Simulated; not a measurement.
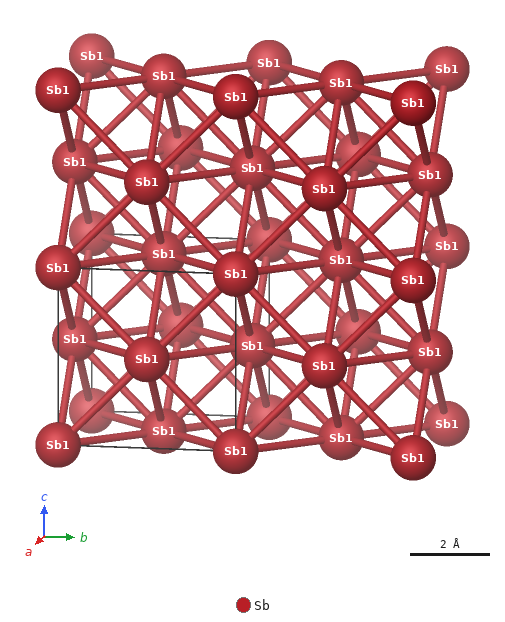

Fig. 1: The structure as given in the input (ball-and-stick view of the cell 4 times as large as that of the calculation, set on its symmetry axes, repeated 1 × 2 × 2, seen slightly off an axis; atoms are numbered from 1 in the order of the input).

# Band-structure calculation of Sb

The run: band-structure calculation of Sb (Fm-3m, 1 atom in the cell). Method and program: DFT, PBE, PAW with the program's default frozen-core files, scalar-relativistic, no spin polarisation.

The structure derives from an entry of the Crystallography Open Database. It belongs to a series of runs on one base structure; here: PAW files in place of LAPW. Figures and captions count atoms from 1; the log counts them from 0 in places.

Input
```yaml
crystal:
  lattice:
    - [0.0, 2.305, 2.305]
    - [2.305, 0.0, 2.305]
    - [2.305, 2.305, 0.0]
  atoms:
    - { symbol: Sb, position: [0.0, 0.0, 0.0] }
kpoints:
  mp_grid: { grid: [12, 12, 12] }
  band_path:
    path:
      - [0.0, 0.0, 0.0]
      - [0.5, 0.0, 0.5]
      - [0.625, 0.25, 0.625]
      - [0.375, 0.375, 0.75]
      - [0.0, 0.0, 0.0]
      - [0.5, 0.5, 0.5]
      - [0.5, 0.25, 0.75]
      - [0.5, 0.0, 0.5]
    npoints: 14
scf:
  occupations: { method: fermi_dirac, width: 0.05 }
hamiltonian:
  xc: pbe
  pseudopotentials: { kind: paw }
output:
  forces: true
  stress: true
  eigenvalues: true
  efg: { contact_densities: true }
  populations: true
  bader: true
  dos: { projected: true, de: 0.2, e_range: [-14, 8] }
  write_density: true
  write_potential: true
  elf: true
  volumetric_format: npy
```

Hardware: 1 thread of Intel Xeon (Granite Rapids), 64 GiB of memory available, shared host.

Command:
```bash
dft run input.yaml --threads 1 --pin off --max-ram 3072MiB --backend cpu --events-out ev --progress --plain --runs-dir out
```

Output
```
Sb: output.efg is read without spin–orbit coupling, which moves field gradients at and beside such atoms by some per cent and up to a factor of two; PAW files take it under magnetization.noncollinear and magnetization.spin_orbit
Engine: dft, x86_64-unknown-linux-gnu
Pseudopotentials: kind: paw
Pseudopotential: Sb, paw, valence charge 15, recommended cutoff 420 eV (normal), Sb.paw
Functional definition: PBE
  parameter kappa = 0.804
  parameter beta = 0.06672455060314922
  exchange = pbe_x(kappa = kappa, mu = beta*pi^2/3)
  correlation = pbe_c(beta = beta)
Crystal: 1 atoms, lattice volume = 24.493 Å³
Basis set: ecut = 420 eV, 531 PW (Γ), exchange–correlation on 48×48×48 points (8 copies of the dense FFT grid, shifted against one another)
Bands: 12, of which v1, the nominal top of the filled ones, is band 8 counted from 1 (7 counted from 0)
Symmetry: 48 space group operations
Space group: Fm-3m (ITA 225), of the structure as read, at distance tolerance 2.9e-5 Å
k-points: 72 of 1728
Non-local potential: Sb, projectors of the file, l = 0: 2, l = 1: 2, l = 2: 2, l = 3: 2
PAW form: soft (Blöchl's): semilocal exchange-correlation on the pseudo side does not see the compensation charge
PAW one-centre angular grid: Sb, 590 points (default); XC on 64 Gauss nodes
Initial density: superposition of atomic densities (neutral atoms: chi_scale 0, normalization atom), corrected by the library's trained network
Initial wavefunctions: pseudopotential atomic-orbital guess
Functional: x = pbe(κ = 0.804, μ = 0.2195149727645171), c = pbe(β = 0.06672455060314922)
SCF iter   1: F=—  HF=-6484.093953 eV  |F-HF|=—  |Δ(HF+E_count)|=         —  Δρ=1.04e-3  dr2=1.54e-4  ethr=1.77e-3  ⟨swp⟩=5.6  Hψ=5099  notcnv=0
preconditioner: auto → none  [metal: Δε(μ)=0.107 eV  Ē_g=13.197 eV  σ=0.050 eV  W_gap=0.44  n_scr=8 (ndim 8)  ℏωp=16.8 eV  f_vac=0.000  D(μ)=0.80/eV (n_scr^D=8)  sad-step TF]
SCF iter   2: F=—  HF=-6484.093499 eV  |F-HF|=—  |Δ(HF+E_count)|=   4.54e-4  Δρ=7.35e-4  dr2=1.17e-4  ethr=1.02e-6  ⟨swp⟩=2.2  Hψ=1962  notcnv=0
SCF iter   3: F=—  HF=-6484.093536 eV  |F-HF|=—  |Δ(HF+E_count)|=   3.69e-5  Δρ=2.60e-4  dr2=1.00e-5  ethr=7.81e-7  ⟨swp⟩=2.8  Hψ=1322  notcnv=0
SCF iter   4: F=—  HF=-6484.093545 eV  |F-HF|=—  |Δ(HF+E_count)|=   9.36e-6  Δρ=6.37e-5  dr2=1.13e-6  ethr=6.68e-8  ⟨swp⟩=2.0  Hψ=1000  notcnv=0
iter 5 did not close the SCF: its close was put off for the readings that it lacked (scf_convergence_deferred on its scf_iter line)
SCF iter   5: F=-6484.093544 eV  HF=-6484.093544 eV  |F-HF|=6.80e-8  |Δ(HF+E_count)|=   7.35e-7  Δρ=1.37e-5  dr2=5.56e-8  ethr=7.54e-9  ⟨swp⟩=2.0  Hψ=1349  notcnv=0
SCF iter   6: F=-6484.093544 eV  HF=-6484.093544 eV  |F-HF|=2.64e-9  |Δ(HF+E_count)|=   3.57e-8  Δρ=2.64e-6  dr2=2.02e-9  ethr=3.71e-10  ⟨swp⟩=6.8  Hψ=4828  notcnv=0
SCF 1 converged in 6 iterations: F = -6484.093544 eV  dr2 = 2.02e-9
  greatest PAW one-centre occupation: 0.996 electrons in one spin orbital (limit 2), on the Sb atom at site 0 (counted from 0), in its partial waves of l = 2
NSCF: frozen V_eff on 99 k-points
SCF converged after 6 iterations
Free energy (F): -6484.093544 eV
Harris-Foulkes:  -6484.093544 eV  (|F-HF|=2.64e-9)
Internal energy: -6484.087135 eV  (E = F + TS)
E sigma→0 (E₀):  -6484.090340 eV
Entropy (-TS):   -0.006409 eV (-6.409 meV/atom)
Fermi energy:    13.343793 eV
--- Per-component energies (eV) ---
  E_band       = -122.083525
  E_kinetic    = 208.251878
  E_local      = -1356.431481  (includes V_loc(G=0)·N_el)
  E_nonlocal   = 361.792779
  E_hartree    = 627.398322
  E_xc         = -139.352522
  E_vxc        = -97.455711  (∫ρ·V_xc dr)
  E_paw        = -4574.619493  (= ΣΔE_a)
  E_vpaw       = -493.035456  (= ΣTr[D̂ρ^β])
  E_aug_tail   = -0.000002  (compensation charges beyond the density's cutoff)
  E_ewald      = -1611.126616
  E_smearing   = -0.006409  (= −TS)
  E_closure    = 0.000000  (closes the sum)
  Σ components = -6484.093544   (vs F -6484.093544, Δ=0.00e0)
--- Forces (eV/Å), atoms counted from 1 ---
  atom   1  Sb    -0.00000000     0.00000000    -0.00000000
  max |Σ_I F_I| component: 2.30e-31 eV/Å
--- Stress (GPa, compression-positive) ---
        8.705856      -0.000000      -0.000000
       -0.000000       8.705856      -0.000000
       -0.000000       0.000000       8.705856
  P = ⅓ Tr σ = 8.7059 GPa (87.059 kbar)
--- PAW observables at the nuclei: V_zz in 10²¹ V/m², potentials from the cell's mean, atoms counted from 1 ---
  atom   1  Sb V_zz =    +0.000000   η = 0.0000   by run symmetry: forbidden
            electrostatic potential = -8413.593407 V   contact ρ = 1350147.465958 e/Å³
--- Band table (eV; the first three rows and the last of 72) ---
  k-point 0: bands = ["-16.1062", "-16.1062", "-16.1062", "-16.0525", "-16.0525", "-0.4319", "19.3230", "19.3230", "19.3230", "23.4253", "24.1924", "24.1924"]
  k-point 1: bands = ["-16.1054", "-16.1022", "-16.1022", "-16.0523", "-16.0523", "-0.2814", "17.8831", "19.1087", "19.1087", "22.6191", "24.5631", "24.5631"]
  k-point 2: bands = ["-16.1033", "-16.0942", "-16.0942", "-16.0489", "-16.0489", "0.1691", "15.2120", "18.6325", "18.6325", "22.2043", "25.1785", "25.1785"]
  k-point 71: bands = ["-16.0884", "-16.0738", "-16.0738", "-16.0287", "-15.9822", "6.0971", "9.7587", "9.7587", "11.5043", "23.3294", "24.7719", "24.7719"]
--- Löwdin populations: 1 site ---
  site symbol       q [e]
     0     Sb     14.9264
  spilling = 0.004908 (of n_electrons = 15.000000)
--- Bader charges: 1 site ---
  site symbol  charge [e]  shift [e]
     0     Sb      0.0000     0.0000
  estimated error of the sums over rays = 3.0e-7 e
```

File bader_charges.tsv
```
# site	symbol	x_ang	y_ang	z_ang	partial_charge_e	electrons	volume_ang3	relative_density_drop	shared_charge_e	partial_wave_shift_e
# quadrature_error_electrons = 3.0e-7
0	Sb	0.0000	0.0000	0.0000	0.00000	51.00000	24.49	-	0.00000	0.00000
```

File dos.tsv
```
# E-E_F[eV]	g_bin_mean(E)[states/eV]	N(E)
# format = dft-dos/2
# fermi_ev = 13.343793
# fermi_mp_grid = 12 12 12
# fermi_mp_shift = 0 0 0
# tetrahedron_fermi_ev = 13.325198
# g_bin_mean(E): the states in a bin one row spacing wide, centred on E, divided by that spacing. States that the method places at a single energy (under output.dos.method: tetrahedron, those of a tetrahedron whose four corners have one energy) are counted whole in the row whose bin holds that energy (on the edge of two bins, in the lower row). The sum of g_bin_mean over a run of rows, times the row spacing, is the number of states from half a spacing under the first of them to half a spacing over the last (a plain sum, not the trapezoid rule).
-14.000000	0.000000e0	1.000000e1
-13.800000	2.211211e-3	1.000000e1
-13.600000	5.548810e-2	1.000508e1
-13.400000	9.283729e-2	1.001984e1
-13.200000	1.169304e-1	1.004143e1
-13.000000	1.378858e-1	1.006669e1
-12.800000	1.590019e-1	1.009663e1
-12.600000	1.728960e-1	1.012982e1
-12.400000	1.881752e-1	1.016584e1
-12.200000	2.057853e-1	1.020523e1
-12.000000	2.187678e-1	1.024785e1
-11.800000	2.312293e-1	1.029279e1
-11.600000	2.447552e-1	1.034036e1
-11.400000	2.596395e-1	1.039077e1
-11.200000	2.738899e-1	1.044420e1
-11.000000	2.866600e-1	1.050024e1
-10.800000	3.010827e-1	1.055895e1
-10.600000	3.170306e-1	1.062074e1
-10.400000	3.345093e-1	1.068583e1
-10.200000	3.546192e-1	1.075468e1
-10.000000	3.794346e-1	1.082792e1
-9.800000	4.124178e-1	1.090678e1
-9.600000	4.862234e-1	1.099476e1
-9.400000	5.239589e-1	1.110039e1
-9.200000	4.962499e-1	1.120176e1
-9.000000	5.056095e-1	1.130063e1
-8.800000	4.769891e-1	1.140043e1
-8.600000	4.459292e-1	1.149180e1
-8.400000	4.389797e-1	1.158002e1
-8.200000	4.325161e-1	1.166714e1
-8.000000	4.402906e-1	1.175400e1
-7.800000	4.707368e-1	1.184377e1
-7.600000	4.370343e-1	1.194206e1
-7.400000	9.922870e-2	1.199534e1
-7.200000	1.006583e-3	1.200000e1
-7.000000	0.000000e0	1.200000e1
-6.800000	0.000000e0	1.200000e1
-6.600000	9.490896e-7	1.200000e1
-6.400000	1.008589e-2	1.200029e1
-6.200000	7.707420e-2	1.200669e1
-6.000000	1.480633e-1	1.203156e1
-5.800000	1.654030e-1	1.206282e1
-5.600000	2.136886e-1	1.210001e1
-5.400000	2.672640e-1	1.214881e1
-5.200000	3.313543e-1	1.220706e1
-5.000000	4.330277e-1	1.228384e1
-4.800000	5.072501e-1	1.237703e1
-4.600000	7.558415e-1	1.249239e1
-4.400000	8.094685e-1	1.266795e1
-4.200000	6.747316e-1	1.281283e1
-4.000000	6.200387e-1	1.294135e1
-3.800000	4.771979e-1	1.305667e1
-3.600000	3.523126e-1	1.313424e1
-3.400000	3.763882e-1	1.320386e1
-3.200000	4.831847e-1	1.329067e1
-3.000000	5.053994e-1	1.339130e1
-2.800000	5.037439e-1	1.349196e1
-2.600000	4.808240e-1	1.359016e1
-2.400000	4.940221e-1	1.368745e1
-2.200000	5.150135e-1	1.378808e1
-2.000000	5.369113e-1	1.389541e1
-1.800000	4.942961e-1	1.399784e1
-1.600000	4.807705e-1	1.409456e1
-1.400000	4.926683e-1	1.419140e1
-1.200000	5.201234e-1	1.429239e1
-1.000000	5.562252e-1	1.439999e1
-0.800000	5.778054e-1	1.451420e1
-0.600000	6.036940e-1	1.462995e1
-0.400000	6.063665e-1	1.475339e1
-0.200000	6.600597e-1	1.487784e1
0.000000	6.742169e-1	1.501254e1
0.200000	7.061643e-1	1.515037e1
0.400000	7.804411e-1	1.529746e1
0.600000	7.583623e-1	1.545492e1
0.800000	7.399338e-1	1.560422e1
1.000000	7.373883e-1	1.575183e1
1.200000	6.991063e-1	1.589638e1
1.400000	6.712516e-1	1.603288e1
1.600000	6.501043e-1	1.616462e1
1.800000	6.516089e-1	1.629465e1
2.000000	6.415292e-1	1.642430e1
2.200000	6.250379e-1	1.655104e1
2.400000	6.026414e-1	1.667403e1
2.600000	5.793860e-1	1.679190e1
2.800000	5.796152e-1	1.690713e1
3.000000	5.894259e-1	1.702444e1
3.200000	5.717335e-1	1.714109e1
3.400000	5.426041e-1	1.725277e1
3.600000	5.124153e-1	1.735785e1
3.800000	4.891255e-1	1.745846e1
4.000000	4.250071e-1	1.755177e1
4.200000	3.467159e-1	1.762699e1
4.400000	3.473991e-1	1.769467e1
4.600000	3.430759e-1	1.776427e1
4.800000	3.635007e-1	1.783451e1
5.000000	3.859065e-1	1.791013e1
5.200000	4.081222e-1	1.798851e1
5.400000	4.482027e-1	1.807429e1
5.600000	4.852330e-1	1.816769e1
5.800000	4.769667e-1	1.826738e1
6.000000	4.090194e-1	1.835271e1
6.200000	4.363881e-1	1.843725e1
6.400000	4.529733e-1	1.852620e1
6.600000	4.900474e-1	1.862006e1
6.800000	5.446428e-1	1.872293e1
7.000000	5.998566e-1	1.883775e1
7.200000	6.726041e-1	1.896365e1
7.400000	7.857190e-1	1.910979e1
7.600000	8.475763e-1	1.927485e1
7.800000	8.683068e-1	1.944348e1
8.000000	8.725491e-1	1.962423e1
```

File populations.tsv
```
# site	symbol	l	j	q
# orbitals = lowdin
# n_electrons = 15.000000
# spilling = 0.004908
0	Sb	0_5S	-	1.879005
0	Sb	1_5P	-	3.049293
0	Sb	2_4D	-	9.998079
```

File rho_z.tsv
```
# z_ang	rho[e/angstrom^3]
# format = dft-planar-average/11
# lattice	0.000000000	2.305000000	2.305000000
# lattice	2.305000000	0.000000000	2.305000000
# lattice	2.305000000	2.305000000	0.000000000
# sites	1
# site	51	0.000000000	0.000000000	0.000000000
0.000000	1.627428e0
0.135823	1.534063e0
0.271647	1.292028e0
0.407470	9.899545e-1
0.543294	7.133597e-1
0.679117	5.064810e-1
0.814941	3.706914e-1
0.950764	2.861425e-1
1.086587	2.324470e-1
1.222411	1.969856e-1
1.358234	1.739384e-1
1.494058	1.608854e-1
1.629881	1.566689e-1
1.765705	1.608854e-1
1.901528	1.739384e-1
2.037351	1.969856e-1
2.173175	2.324470e-1
2.308998	2.861425e-1
2.444822	3.706914e-1
2.580645	5.064810e-1
2.716469	7.133597e-1
2.852292	9.899545e-1
2.988115	1.292028e0
3.123939	1.534063e0
```

File v_z.tsv
```
# z_ang	v_es[eV]	v_tot[eV]
# format = dft-planar-average/11
# xc	pbe
# density_cutoff_ev	1680
# datasets	Sb=:simpson_from_first_knot:soft
# lattice	0.000000000	2.305000000	2.305000000
# lattice	2.305000000	0.000000000	2.305000000
# lattice	2.305000000	2.305000000	0.000000000
# sites	1
# site	51	0.000000000	0.000000000	0.000000000
0.000000	2.592924e0	-1.057932e1
0.135823	2.710565e0	-1.037677e1
0.271647	3.068541e0	-9.766462e0
0.407470	3.679427e0	-8.748338e0
0.543294	4.556920e0	-7.337114e0
0.679117	5.706382e0	-5.575105e0
0.814941	7.107569e0	-3.550460e0
0.950764	8.686535e0	-1.402739e0
1.086587	1.029134e1	6.827524e-1
1.222411	1.170873e1	2.483513e0
1.358234	1.274604e1	3.796127e0
1.494058	1.333099e1	4.540384e0
1.629881	1.351160e1	4.771613e0
1.765705	1.333099e1	4.540384e0
1.901528	1.274604e1	3.796127e0
2.037351	1.170873e1	2.483513e0
2.173175	1.029134e1	6.827524e-1
2.308998	8.686535e0	-1.402739e0
2.444822	7.107569e0	-3.550460e0
2.580645	5.706382e0	-5.575105e0
2.716469	4.556920e0	-7.337114e0
2.852292	3.679427e0	-8.748338e0
2.988115	3.068541e0	-9.766462e0
3.123939	2.710565e0	-1.037677e1
```

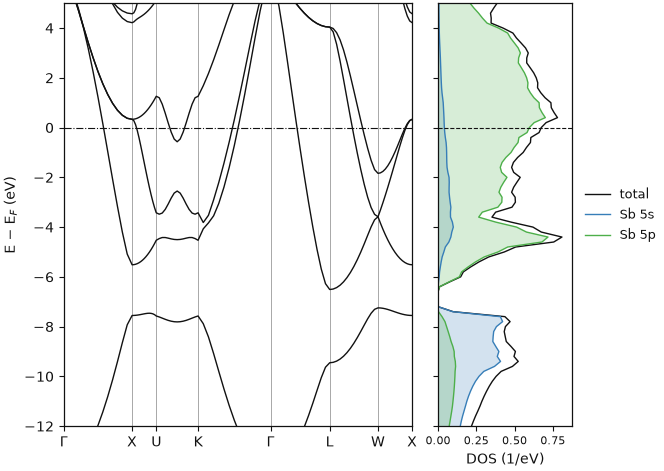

Fig. 2: Band structure along Γ–X–U–K–Γ–L–W–X and density of states (projected on Löwdin-orthogonalised atomic shells), with energies from the Fermi level. Bands cross the Fermi level: a metal at this level of theory.

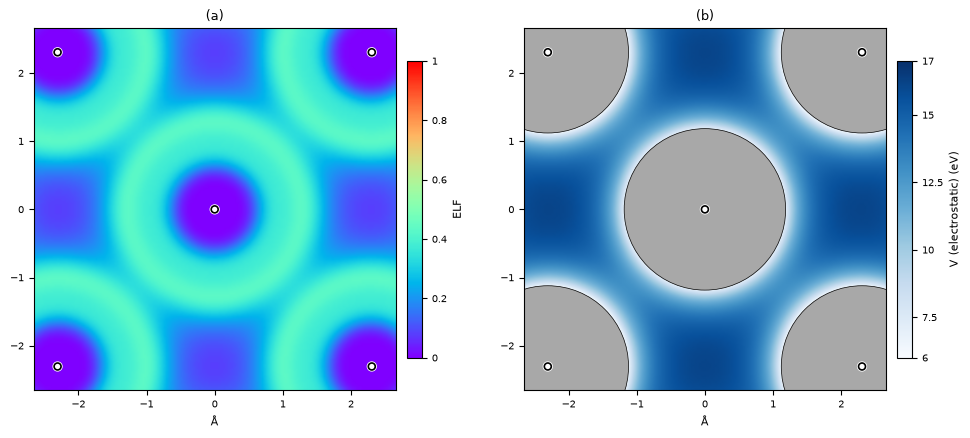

Fig. 3: (a) ELF; (b) electrostatic potential (local pseudopotential plus Hartree) felt by an electron on the (010) plane of the conventional cell. Circles mark the nuclei in the plane (Sb). Grey discs, where drawn, cover atomic cores. Sb–Sb (3.26 Å): the ELF is about 0.35 at the midpoint (nearly free electrons, as in a simple metal). Outside the cores the potential energy rises away from the atoms and is highest about 2.3 Å from the nearest atoms; outside the discs it spans about 9 eV, and its zero is arbitrary. Core electrons are frozen (PAW), so the fields are smoothed inside the atomic spheres.

Key numbers

| quantity | value |
| --- | --- |
| outcome | converged |
| space group (tolerance 0.01 Å) | Fm-3m (225) |
| electrons treated | 15 |
| free energy | −6484.0935 eV |
| Fermi energy | 13.344 eV |
| pressure | 8.71 GPa |
| field gradient V_zz (10²¹ V/m²) | zero at all sites |
| electronic character | metal |
| largest force (length of the vector) | under 0.001 eV/Å |
| wall time | 4.1 s |
| peak memory | 0.4 GiB |

Remarks

Warnings of the run: the field gradients leave out spin–orbit coupling. The cell is under a pressure of 8.7 GPa at this level, so it is not at its equilibrium volume.
